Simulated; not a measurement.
**CdCu2GeSe4 (I-42m): a band-gap study from r2SCAN to G0W0 at the band limit**

Aim: a best estimate of the quasiparticle gap of CdCu2GeSe4 (I-42m), with each correction and its cost laid out.

Calculated with an electronic-structure code; density functionals, hybrids, G0W0, plane waves, PAW.

**The experiments to reproduce.**

- Gap 1.2 eV: direct allowed gap from extrapolation of (alpha h nu)^2; optical absorption; 300 K; bulk crystal (single crystal grown by horizontal Bridgman method, annealed at 770 K) (“Specific features of band structure and optical anisotropy of Cu2CdGeSe4 quaternary compounds”, 2013, arxiv:1311.6753).

This is a report of a sequence of runs, with most program output left out.

In doubt: the program warns that the response may not be converged on this k-mesh (step 5), which bears on dielectric and field responses; one-shot GW on d or f shells is unsure (steps 6, 7, 8, 9), so the values of those runs are not to be relied on; masses and optical values from hybrid runs of this build are listed as unsure (step 9), which bears on the screening that GW takes from such a start.

### 1. The structure

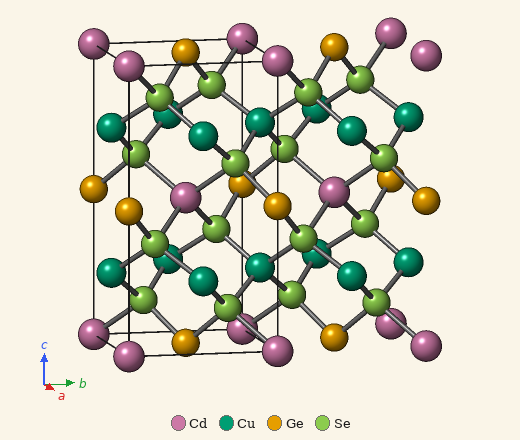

Start, viewed slightly off an axis; cadmium pink, copper teal, germanium orange, selenium green. 1×2×1 cells are drawn. This picture shows the conventional cell, with its axes. Bonds to atoms that aren't drawn are left out. Some periodic images of atoms are drawn too.

The cell and positions come from the Crystallography Open Database and are kept as given unless a step says otherwise.

### 2. r2SCAN bands

Levels along a band path, at the cheap level, show where the edges lie and whether the meshes to come will hold them.

This step: DFT, r2SCAN, plane waves, PAW; PAW set soft_1.

Contents of input.yaml:

```yaml
crystal:
  lattice:
    - [-2.8741, 2.8741, 5.52665]
    - [2.8741, -2.8741, 5.52665]
    - [2.8741, 2.8741, -5.52665]
  atoms:
    - { symbol: Cd, position: [0.0, 0.0, 0.0] }
    - { symbol: Cu, position: [0.25, 0.75, 0.5] }
    - { symbol: Cu, position: [0.75, 0.25, 0.5] }
    - { symbol: Ge, position: [0.5, 0.5, 0.0] }
    - { symbol: Se, position: [0.4042, 0.4042, 0.541] }
    - { symbol: Se, position: [0.5958, 0.1368, 0.0] }
    - { symbol: Se, position: [0.8632, 0.8632, 0.459] }
    - { symbol: Se, position: [0.1368, 0.5958, 0.0] }
kpoints:
  mp_grid: { grid: [6, 6, 6] }
  band_path:
    path:
      - [[0.0, 0.0, 0.0], [0.0, 0.0, 0.5], [0.25, 0.25, 0.25], [0.0, 0.5, 0.0], [0.0, 0.0, 0.0], [0.5, 0.5, -0.5], [0.31761139, 0.68238861, -0.31761139]]
      - [[-0.31761139, 0.31761139, 0.31761139], [0.0, 0.0, 0.0]]
      - [[0.0, 0.0, 0.5], [-0.13522277, 0.13522277, 0.5]]
      - [[0.5, 0.5, -0.13522277], [0.5, 0.5, -0.5]]
    npoints: 10
hamiltonian:
  xc: r2scan
  pseudopotentials: { kind: paw, paw: { folder: soft_1 } }
scf:
  occupations: { method: fermi_dirac, width: 0.02 }
  n_extra_bands: 6
output:
  eigenvalues: true
  forces: true
  stress: true
```

Run with:

```sh
$ dft run input.yaml --threads 24 --pin off --max-ram 82944MiB --backend cuda --events-out ev --progress --plain --runs-dir out --devices 1 --max-vram 78GiB
```

The job ended after 3.4 s (1 × NVIDIA GB200 (shared by 2 runs) with 24 threads of Arm Neoverse V2, shared host; peak memory 1.5 GiB; 8.7 s of CPU time).

This step gave:

| Item | Value |
| --- | --- |
| pressure | 0.8737 GPa |
| filled bands | 68 |
| gap | 0.2451 eV |
| valence top at | Γ |
| conduction bottom at | Γ |
| least direct gap | 0.2451 eV |

The gap is direct, at Γ.

Electronic bands along the path, in eV, zero at the top of the highest nominally filled band:

```
     point  band 65  band 66  band 67  band 68  band 69  band 70  band 71  band 72
         Γ    -1.60    -0.02     0.00     0.00     0.25     2.02     3.17     3.34
         X    -1.16    -0.56    -0.36    -0.33     0.73     2.28     2.67     4.16
         P    -0.83    -0.83    -0.55    -0.37     1.13     1.91     3.58     3.58
         N    -1.27    -1.00    -0.81    -0.75     1.79     3.19     3.35     3.74
         Γ    -1.60    -0.02     0.00     0.00     0.25     2.02     3.17     3.34
         M    -1.32    -1.24    -0.71    -0.71     1.64     2.33     2.33     2.61
         S    -1.28    -1.27    -0.86    -0.48     1.74     2.63     3.26     3.37
jump to S0    -1.28    -1.27    -0.86    -0.48     1.74     2.63     3.26     3.37
         Γ    -1.60    -0.02     0.00     0.00     0.25     2.02     3.17     3.34
 jump to X    -1.16    -0.56    -0.36    -0.33     0.73     2.28     2.67     4.16
         R    -1.21    -0.82    -0.58    -0.43     1.10     2.69     2.83     4.06
 jump to G    -1.21    -0.82    -0.58    -0.43     1.10     2.69     2.83     4.06
         M    -1.32    -1.24    -0.71    -0.71     1.64     2.33     2.33     2.61
```

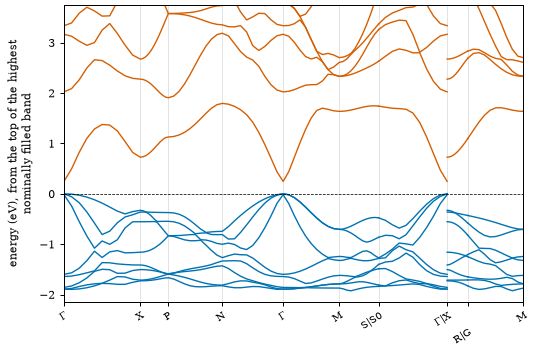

Electronic bands along the path; lines of filled and empty bands in two colours.

### 3. r2SCAN+SOC

The many-body steps leave out spin-orbit coupling, so its effect is taken from a two-component run, with twice the bands.

This step: DFT, r2SCAN with spin-orbit coupling, plane waves, PAW; PAW set soft_1.

input.yaml, the sections that differ from step 2:

```yaml
kpoints:
  mp_grid: { grid: [6, 6, 6] }
  band_path:
    path:
      - [0.0, 0.0, 0.0]
      - [0.0, 0.0, 0.5]
      - [0.25, 0.25, 0.25]
      - [0.0, 0.5, 0.0]
      - [0.5, 0.5, -0.5]
      - [0.31761139, 0.68238861, -0.31761139]
      - [-0.31761139, 0.31761139, 0.31761139]
      - [-0.13522277, 0.13522277, 0.5]
    npoints: 1
hamiltonian:
  xc: r2scan
  pseudopotentials: { kind: paw_fr, paw: { folder: soft_1 } }
scf:
  occupations: { method: fermi_dirac, width: 0.02 }
  n_extra_bands: 12
magnetization:
  noncollinear: true
  spin_orbit: true
# crystal, output: as in step 2
```

The job ended after 5.1 s (1 × NVIDIA GB200 (shared by 2 runs) with 24 threads; peak memory 1.9 GiB).

Numbers from this step:

* pressure: 0.8738 GPa
* gap: 0.2017 eV
* valence top at: Γ
* conduction bottom at: Γ
* least direct gap: 0.2017 eV

The gap stands −0.04 eV against r2SCAN.

### 4. HSE06

HSE06 mixes in a quarter of exact exchange at short range. Exchange couples all pairs of k points, which makes a full band path dear, so levels are read on the mesh and at chosen points.

This step: DFT, HSE06, plane waves, PAW; PAW set soft_1.

Changes to input.yaml since step 3:

```diff
@@ -15,3 +15,3 @@
 kpoints:
-  mp_grid: { grid: [6, 6, 6] }
+  mp_grid: { grid: [4, 4, 4] }
   band_path:
@@ -28,13 +28,8 @@
 hamiltonian:
-  xc: r2scan
-  pseudopotentials: { kind: paw_fr, paw: { folder: soft_1 } }
+  xc: hse06
+  pseudopotentials: { kind: paw, paw: { folder: soft_1 } }
 scf:
-  occupations: { method: fermi_dirac, width: 0.02 }
-  n_extra_bands: 12
-magnetization:
-  noncollinear: true
-  spin_orbit: true
+  occupations: { method: fixed }
+  n_extra_bands: 6
 output:
   eigenvalues: true
-  forces: true
-  stress: true
```

The job ended after 12 s (1 × NVIDIA GB200 (shared by 2 runs) with 24 threads; peak memory 1.8 GiB; 2 min of CPU time).

Numbers from this step:

```
gap                  : 0.9650 eV
valence top at       : Γ
conduction bottom at : Γ
least direct gap     : 0.9650 eV
```

The gap stands +0.72 eV against r2SCAN.

### 5. Dielectric tensor

The response to a uniform field gives ε∞, a yardstick for the screening that GW builds on its mesh.

This step: dielectric response by perturbation theory, r2SCAN, plane waves, PAW; PAW set soft_1.

Contents of input.yaml:

```yaml
crystal:
  lattice:
    - [-2.8741, 2.8741, 5.52665]
    - [2.8741, -2.8741, 5.52665]
    - [2.8741, 2.8741, -5.52665]
  atoms:
    - { symbol: Cd, position: [0.0, 0.0, 0.0] }
    - { symbol: Cu, position: [0.25, 0.75, 0.5] }
    - { symbol: Cu, position: [0.75, 0.25, 0.5] }
    - { symbol: Ge, position: [0.5, 0.5, 0.0] }
    - { symbol: Se, position: [0.4042, 0.4042, 0.541] }
    - { symbol: Se, position: [0.5958, 0.1368, 0.0] }
    - { symbol: Se, position: [0.8632, 0.8632, 0.459] }
    - { symbol: Se, position: [0.1368, 0.5958, 0.0] }
kpoints:
  mp_grid: { grid: [6, 6, 6] }
hamiltonian:
  xc: r2scan
  pseudopotentials: { kind: paw, paw: { folder: soft_1 } }
scf:
  occupations: { method: fixed }
dielectric: {}
```

The job ended after 74 s (1 × NVIDIA GB200 (shared by 2 runs) with 24 threads; peak memory 16 GiB).

This step gave:

- stated error of ε∞: 6

One over ε∞ averages 0.09, well under the quarter of exact exchange in PBE0, which by this rule of thumb may open the gap too far, though a start with so narrow a gap overstates ε∞.

High-frequency dielectric tensor:

```
10.83  0.00  0.00
 0.00 10.83  0.00
 0.00  0.00 11.42
```

### 6. G0W0, 4×4×4 mesh, 151 empty bands, screening to 51 eV, PAW set soft_1 files

Now the one-shot GW correction: screening in the RPA, then the self-energy of the levels asked for. This step takes PAW set soft_1 files.

This step: G0W0 on r2SCAN, plane waves, PAW; PAW set soft_1.

Changes to input.yaml since step 5:

```diff
@@ -15,3 +15,3 @@
 kpoints:
-  mp_grid: { grid: [6, 6, 6] }
+  mp_grid: { grid: [4, 4, 4] }
 hamiltonian:
@@ -21,2 +21,7 @@
   occupations: { method: fixed }
-dielectric: {}
+gw:
+  n_empty_bands: 151
+  ecut_chi: 51
+  qp_bands: [v2, c2]
+  qp_kpoints: band_edges
+  screening: { model: contour_deformation }
```

Wall time 8.3 s (1 × NVIDIA GB200 (shared by 2 runs) with 24 threads); peak memory 2.3 GiB; 27 s of CPU time.

Numbers from this step:

- bands summed: 219
- RPA ε∞ on this mesh (eigenvalues): 85.60, 85.60, 94.57
- plane waves in the screening matrix: 147
- G0W0 gap on the mesh: 0.7623 eV
- k of the valence top: 0, 0, 0
- k of the conduction bottom: 0, 0, 0
- starting gap on the mesh: 0.2433 eV
- least direct G0W0 gap on the computed points: 0.7623 eV

The gap on the mesh goes from 0.24 eV to 0.76 eV, a correction of +0.52 eV. Between the two edge states, bare exchange in place of the xc potential would open the gap by 7.95 eV, and correlation takes back 7.43 eV.

### 7. G0W0, 4×4×4 mesh, 427 empty bands, screening to 102 eV, PAW set soft_1 files

Bands and screening cutoff are moved together, since each hides the error of the other.

Changes to input.yaml since step 6:

```diff
@@ -22,4 +22,4 @@
 gw:
-  n_empty_bands: 151
-  ecut_chi: 51
+  n_empty_bands: 427
+  ecut_chi: 102
   qp_bands: [v2, c2]
```

Wall time 28 s (1 × NVIDIA GB200 (shared by 2 runs) with 24 threads); peak memory 3.2 GiB.

Numbers from this step:

| Quantity | Value |
| --- | --- |
| bands summed | 495 |
| RPA ε∞ on this mesh (eigenvalues) | 85.09, 85.09, 93.94 |
| plane waves in the screening matrix | 437 |
| G0W0 gap on the mesh | 0.4396 eV |
| k of the valence top | 0, 0, 0 |
| k of the conduction bottom | 0, 0, 0 |
| starting gap on the mesh | 0.2433 eV |
| least direct G0W0 gap on the computed points | 0.4396 eV |

Against the run with 4×4×4 mesh, 151 empty bands, screening to 51 eV, PAW set soft_1 files, the gap moves by −0.32 eV.

### 8. G0W0, 4×4×4 mesh, 919 empty bands, screening to 170 eV, PAW set soft_1 files

Changes to input.yaml since step 7:

```diff
@@ -22,4 +22,4 @@
 gw:
-  n_empty_bands: 427
-  ecut_chi: 102
+  n_empty_bands: 919
+  ecut_chi: 170.0
   qp_bands: [v2, c2]
```

Run time: 96 s. Hardware: 1 × NVIDIA GB200 (shared by 2 runs) with 24 threads; peak memory 5.2 GiB.

This step gave:

```
bands summed                                 : 987
RPA ε∞ on this mesh (eigenvalues)            : 85.07, 85.07, 93.91
plane waves in the screening matrix          : 935
q-points in the mesh                         : 64
G0W0 gap on the mesh                         : 0.3292 eV
k of the valence top                         : 0, 0, 0
k of the conduction bottom                   : 0, 0, 0
starting gap on the mesh                     : 0.2433 eV
Z at the valence top                         : 0.6567
Z at the conduction bottom                   : 0.7185
least direct G0W0 gap on the computed points : 0.3292 eV
```

Against the run with 4×4×4 mesh, 427 empty bands, screening to 102 eV, PAW set soft_1 files, the gap moves by −0.11 eV.

Limits: finite bands, cutoff and mesh; mesh may overstate the screening; d shell near the gap, gap tends to lie low; no spin-orbit coupling; coarse k mesh. v1 is the top filled band, c1 the lowest empty one. The levels before and after the correction (eV, zero at the valence-band top of each column):

|  | conduction bottom | valence top |
| --- | --- | --- |
| Kohn-Sham | 0.24 | 0.00 |
| G0W0 | 0.33 | 0.00 |

```csv
,level,occupation,energy (eV)
Kohn-Sham,Γ v2-v1,2,0.000
Kohn-Sham,Γ c1,0,0.243
Kohn-Sham,Γ c2,0,2.021
G0W0,Γ v2-v1,2,0.000
G0W0,Γ c1,0,0.329
G0W0,Γ c2,0,2.046
```

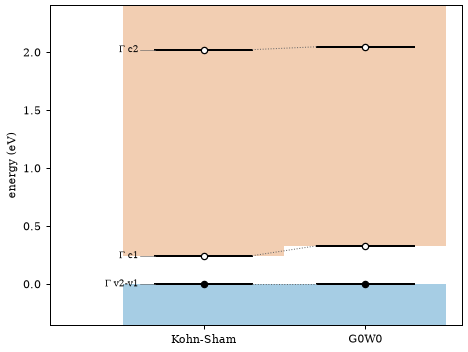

Levels before and after the correction. Shaded: valence and conduction bands. Filled marks are occupied levels, open marks empty ones.

How the two edges are built up, in eV (the quasiparticle level is the starting level plus Σx plus Σc less Vxc):

```
      run               edge  start      Σx     Σc     Vxc     Z    QP
219 bands        valence top   8.61  -32.54   4.64  -27.81  0.66  8.52
219 bands  conduction bottom   8.85  -12.48  -2.79  -15.70  0.72  9.28
495 bands        valence top   8.61  -32.54   4.73  -27.81  0.66  8.60
495 bands  conduction bottom   8.85  -12.48  -3.03  -15.70  0.72  9.04
987 bands        valence top   8.61  -32.54   4.67  -27.81  0.66  8.55
987 bands  conduction bottom   8.85  -12.48  -3.20  -15.70  0.72  8.88
```

### 9. G0W0@HSE06, 4×4×4 mesh, 427 empty bands, screening to 102 eV, PAW set soft_1 files

One-shot GW remembers its start. Another functional's orbitals and levels show by how much. Bands and cutoff differ from the step before, so it is read against an earlier run that matches them.

This step: G0W0 on HSE06, plane waves, PAW; PAW set soft_1.

Changes to input.yaml since step 8:

```diff
@@ -17,3 +17,3 @@
 hamiltonian:
-  xc: r2scan
+  xc: hse06
   pseudopotentials: { kind: paw, paw: { folder: soft_1 } }
@@ -22,4 +22,4 @@
 gw:
-  n_empty_bands: 919
-  ecut_chi: 170.0
+  n_empty_bands: 427
+  ecut_chi: 102
   qp_bands: [v2, c2]
```

Elapsed: 47 s, on 1 × NVIDIA GB200 (shared by 2 runs) with 24 threads; peak memory 2.9 GiB.

This step gave:

- bands summed: 495
- RPA ε∞ on this mesh (eigenvalues): 8.307, 8.307, 9.326
- plane waves in the screening matrix: 437
- G0W0 gap on the mesh: 0.8949 eV
- k of the valence top: 0, 0, 0
- k of the conduction bottom: 0, 0, 0
- starting gap on the mesh: 0.9650 eV
- least direct G0W0 gap on the computed points: 0.8949 eV

Against the run with 4×4×4 mesh, 427 empty bands, screening to 102 eV, PAW set soft_1 files on r2SCAN, the gap moves by +0.46 eV, while the start moved by +0.72 eV.

### 10. The ladder

Times are wall times on 1 × NVIDIA GB200 (shared by 2 runs) with 24 threads of Arm Neoverse V2, shared host, good to a factor of about two. G0W0 rows are gaps on the mesh, lowered by the amount that the mesh misses the start's edges, a rough step that assumes the same correction there.

| level | gap (eV) | least direct gap (eV) | time |
| --- | --- | --- | --- |
| r2SCAN | 0.25 | 0.25 | 3.4 s |
| r2SCAN+SOC | 0.20 | 0.20 | 5.1 s |
| HSE06 | 0.97 | 0.97 | 12 s |
| G0W0@r2SCAN (151 empty bands) | 0.76 | - | 8.3 s |
| G0W0@r2SCAN (427 empty bands) | 0.44 | - | 28 s |
| G0W0@r2SCAN (919 empty bands) | 0.33 | - | 96 s |
| G0W0@HSE06 (427 empty bands) | 0.89 | - | 47 s |

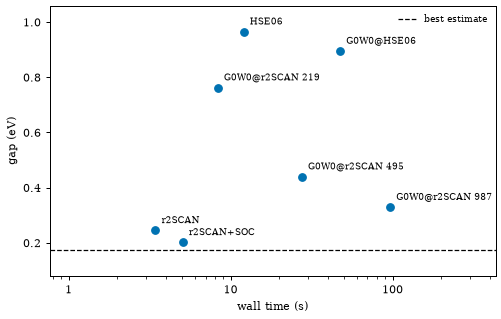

Result against wall time.

### 11. Adding up the best estimate

```
                                                                   term      eV  running total (eV)
                                             G0W0 on the mesh, top rung   0.329               0.329
to the limit, by a line in one over the bands through the two top rungs  −0.111               0.218
                                         spin-orbit change, from r2SCAN  −0.043               0.175
```

Changes that are not added in, each against a run with equal bands and cutoff:

| change | eV |
| --- | --- |
| start HSE06 | +0.46 |

### 12. What came out

| Property | Result |
| --- | --- |
| r2SCAN gap | 0.25 eV, direct |
| HSE06 | 0.97 eV |
| G0W0, top rung on the mesh | 0.33 eV |
| best estimate, G0W0@r2SCAN with spin-orbit change | 0.17 eV |
| GW settings of the top rung | 4×4×4 mesh, 919 empty bands, screening to 170 eV, PAW set soft_1 files |
| known limits | one-shot GW, static lattice; one k mesh, untested; mesh may overstate the screening; d shell near the gap, gap tends to lie low; coarse k mesh |

In words: The best estimate for G0W0@r2SCAN is 0.17 eV, direct on the mesh, against 0.20 eV at the start (both with spin-orbit coupling). The pair of rungs below gives a limit −0.03 eV away. Of the changes left open the largest, +0.46 eV, comes from starting at HSE06. Among the functionals r2SCAN comes nearest: +0.03 eV from the estimate without its spin-orbit term (0.22 eV). That ranking leans on the start chosen for G0W0. The RPA ε∞ on the GW mesh averages 88.0 against 11.0 from perturbation theory, which takes a denser mesh of its own: the GW mesh overstates the screening, which tends to leave the correction low. All runs took 4.6 min, 66 % of it in G0W0. Against experiment, by the best estimate: the direct gap of 0.17 eV lies −1.03 eV from the measured 1.2 eV (direct, 300 K, 2013). An exciton line or allowed optical edge lies below the quasiparticle gap by the binding energy; a forbidden edge can push the onset above it. The calculation has static nuclei and no excitons; a measured gap holds zero-point and thermal motion, which mostly lowers it. Since the estimate itself misses experiment by 1.03 eV, nearness to it is no verdict on a functional. The 4×4×4 mesh is coarse for this cell (its supercell is 27 Å along the shortest edge). The RPA ε∞ on it, from the r2SCAN start, is 85.07 and 93.91; such meshes misread the long-range screening, most where the gap is narrow. The RPA ε∞ on this mesh reaches over 25; with a narrow direct gap a coarse mesh can overstate it, and the correction is then too small. A d shell, filled or nearly so, lies near the gap. One-shot GW converges very slowly in bands there, not always from below, and on a semilocal start the gap tends to come out low; starts rich in exact exchange can overshoot instead.

[Paths, hosts, dates, memory and timing lines, banners, echoed tables and standing remarks are left out of the program output.]

[Logs are printed without paths, hosts, clocks, repeated set-up lines and the standing remarks that a program may print on its own settings, such as how far it seeks lower states.]

[Runs of the session that timed out or met a known fault of the program may be left out.]

[Cells called generated may have been cut or substituted from an entry of the Crystallography Open Database or the Materials Project.]

[Hosts, paths, dates, database ids (printed as entryN), source tags and the programs' standing remarks are cut or masked in the printed files.]
